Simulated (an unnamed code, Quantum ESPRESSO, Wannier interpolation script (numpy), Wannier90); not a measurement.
# Do two codes agree on the Hall response of SrHg?, part 2 of 2

The same cell of SrHg goes through two programs. Which numbers are robust?

unnamed code, and Quantum ESPRESSO with Wannier90; PBE, plane waves, spinors with spin–orbit coupling; Wannier interpolation.

So far. Step 4 (Sums over the zone): On the meshes from coarse to fine the spin Hall component z:xy at 100 K reads -54, -55 and -54 (hbar/e) S/cm. The last step changes it by under 1 %, so at the Fermi energy the sum has settled for this model. Step 5 (The state with spin–orbit coupling, Quantum ESPRESSO): The run, held to time reversal, converged; its Fermi energy lies at 10.61 eV on this program's zero.

**9. Sums over the zone**

Level of this step: Wannier interpolation of PBE plane-wave DFT on spinors with spin-orbit coupling, PseudoDojo norm-conserving fully relativistic potentials; rigid bands, intrinsic parts (Wannier interpolation script (numpy)).

The same sums are made on Wannier90's model.

A script takes Wannier90's subspace and gauge as they are, with no iterations of its own, and reads the exact spin matrices. Pairs of states closer than 0.02 eV are damped in the spin and orbital sums (the key broadening serves the optics alone). Meshes are rounded to multiples of the Wannier mesh, and the results are averaged over the point group, which imposes its zeros and equalities. 

berry.in reads:

```
seed = w
model = wannier90
reduce_mesh = true
fermi_energy = 10.61161
temperature = 100
threads = 2
electrons = 14
meshes = 24 24 24  52 52 52  80 80 80
outer_window = 2.19 37.18
frozen_window = 2.19 13.61
broadening = 0.2
```

Launch:

```
$ python berry.py berry.in
```

What it wrote:

```text
Wannier interpolation of Berry-phase quantities

 bands 74, functions 36, k-points 64 (4 4 4), neighbours 6
 states in the outer window: 64 to 72; frozen: 16 to 20
 subspace: Omega_I = 42.2755 A^2 [...]; least singular value of the projections 1.67e-02; [...]; share on the trial orbitals 0.9291
 total spread 51.6488 A^2
   n      centre (A)                     spread (A^2)
   1    3.0509    1.9774    1.9775     1.8095
   2    0.9042    1.9775    1.9775     1.8107
   3    1.9775    1.9775    0.9041     1.8095
   4    1.9774    1.9775    0.9041     1.8103
   5    0.9042    1.9776    1.9775     1.8104
   6    3.0509    1.9775    1.9775     1.8093
[...]
sums are averaged over 96 operations of the point group (48 with time reversal)
 Fermi level of the model for 14 electrons at 100 K: 10.6039 eV (-8 meV from the typed one)
 model ready after 5 s

 anomalous Hall conductivity at the Fermi level (S/cm)
   mesh            T = 0: yz          zx          xy    |  T: yz          zx          xy       seconds   points summed
   24   24   24          0.0         0.0         0.0  |         0.0         0.0         0.0      17.0     13824
   52   52   52          0.0         0.0         0.0  |         0.0         0.0         0.0       6.7      5376
   80   80   80          0.0         0.0         0.0  |         0.0         0.0         0.0      22.3     18304
 mesh 24 24 24: spin Hall z:xy x:yz y:zx     -57.4     -57.4     -57.4; orbital     971.7     971.7     971.7; Nernst   0.000   0.000   0.000
 mesh 52 52 52: spin Hall z:xy x:yz y:zx     -58.7     -58.7     -58.7; orbital     967.9     967.9     967.9; Nernst   0.000   0.000   0.000
 mesh 80 80 80: spin Hall z:xy x:yz y:zx     -57.7     -57.7     -57.7; orbital     970.1     970.1     970.1; Nernst   0.000   0.000   0.000
 largest part removed by the averaging on the shifted mesh 24 24 24 (noise of model and mesh): ahc 2, shc 6, ohc 4

 at the Fermi level, T = 100 K: states below 14.000, density of states 1.177 /eV a cell
[...]
plasma energies xx yy zz (eV):    4.455    4.455    4.455
[...]
spin Hall conductivity ((hbar/e) S/cm); rows current, columns field
   x         0.0        0.0        0.0
             0.0        0.0      -57.7
             0.0       57.7        0.0
   y         0.0        0.0       57.7
             0.0        0.0        0.0
           -57.7        0.0        0.0
   z         0.0      -57.7        0.0
            57.7        0.0        0.0
             0.0        0.0        0.0
 orbital (atom-centred) Hall conductivity ((hbar/e) S/cm); rows current, columns field
   x         0.0        0.0        0.0
             0.0        0.0      970.1
             0.0     -970.1        0.0
   y         0.0        0.0     -970.1
             0.0        0.0        0.0
           970.1        0.0        0.0
   z         0.0      970.1        0.0
          -970.1        0.0        0.0
             0.0        0.0        0.0
[...]
done after 51 s
```

The job ended after 51 s (2 threads of Arm Neoverse V2, shared host; peak memory 0.35 GiB; 1.7 min of CPU time).

The model follows the run's bands within 1.5 eV of the Fermi energy to 24 meV r.m.s. and 65 meV at worst, inside the 50 and 400 meV that were set as limits.

On the meshes from coarse to fine the spin Hall component z:xy at 100 K reads -57, -59 and -58 (hbar/e) S/cm. The last step changes it by about 2 %, so at the Fermi energy the sum has settled for this model.

**10. The two chains compared**

Potentials: PAW in the unnamed code, norm-conserving in Quantum ESPRESSO. Cutoffs 420 and 789.1 eV, self-consistent meshes 5×5×5 and 5×5×5, smearing 0.05 and 0.05 eV.

```tsv
quantity	unnamed code	Quantum ESPRESSO
spin Hall conductivity ((hbar/e) S/cm)	-54	-58
miss along the path near the Fermi energy, r.m.s. (eV)	0.01804	0.0235
```

The runs together, line z:xy. Table of spin Hall conductivity, z:xy by shift of the Fermi energy, zero at the neutral filling; values in (hbar/e) S/cm:

```tsv
shift of the Fermi energy (eV)	unnamed code	Quantum ESPRESSO
-1.4	3.10	2.70
-1.2	23.5	20.6
-1.0	70.9	67.6
-0.8	93.7	94.1
-0.6	-34.8	-23.2
-0.4	-157	-153
-0.2	-136	-140
0.0	-54.5	-57.7
0.2	126	127
0.4	171	182
0.6	180	201
0.8	162	191
1.0	102	132
1.2	30.7	26.3
1.4	-12.1	-30.4
```

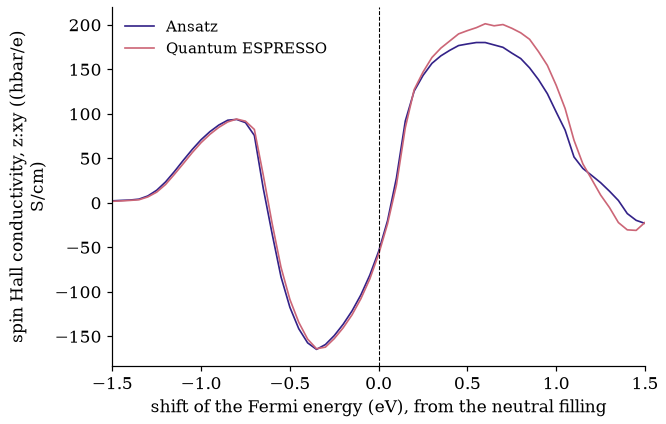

Spin Hall conductivity, z:xy, plotted against shift of the Fermi energy.

**11. Size in conductance quanta**

The volume an atom is 30.93 Å³, and its cube root, d = 3.14 Å, serves as a length scale. One conductance quantum over that length gives (e²/h)/d = 3.874×10⁻⁵ S / 3.14×10⁻⁸ cm = 1234 S/cm. The computed -58 (ħ/e) × S/cm is -0.05 of that. For a sample with a resistivity of 50 μΩ cm (σ = 2×10⁴ S/cm, a value assumed for the example) the spin Hall angle, θ = (2e/ħ) σ_s/σ, would be 2 × -58/20000 = -0.58 %; authors who leave out the factor 2 quote half of that.

**12. Results**

* spin Hall conductivity, the unnamed code: -54 (hbar/e) S/cm
* spin Hall conductivity, Quantum ESPRESSO: -58 (hbar/e) S/cm

In words: The spin Hall conductivities, -54 and -58, differ by 6.9 % of the larger. Over the scan the two curves (z:xy) lie furthest apart at a shift of 0.85 eV (152 against 184), which is 16 % of the larger curve's peak. Both models are summed by one script on like meshes, so this tests the states and the Wannier functions, not the sum. The spin operators differ too: projected for the unnamed code, exact for Quantum ESPRESSO. postw90, at 0 K, on coarse meshes and at the typed Fermi energy, gives a spin Hall component z:xy of -10.5 on 12×12×12; sums at 0 K on such meshes scatter, so these are rough checks. The orbital Hall values in the logs, 989 and 970, rest on different operators (the key l_leaves_out is set in one alone) and can't be compared. Only the intrinsic part is computed; wherever there are carriers, scattering adds side-jump and skew parts of either sign.

[Logs and program files are shortened in this print: banners, set-up blocks, solver, clock and traceback lines can be left out without a mark of their own.]

[Logs are printed without paths, hosts, clocks, repeated set-up lines and the standing remarks that a program may print on its own settings, such as how far it seeks lower states.]

[Hosts, paths, dates, database ids (printed as entryN), source tags and the programs' standing remarks are cut or masked in the printed files.]

[Where a cell is said to come from a database of computed structures, the database is the Materials Project.]

[Lattice constants of own cells that a recipe calls measured were typed without a cited source.]

[This study's Quantum ESPRESSO runs used version 7.5.]
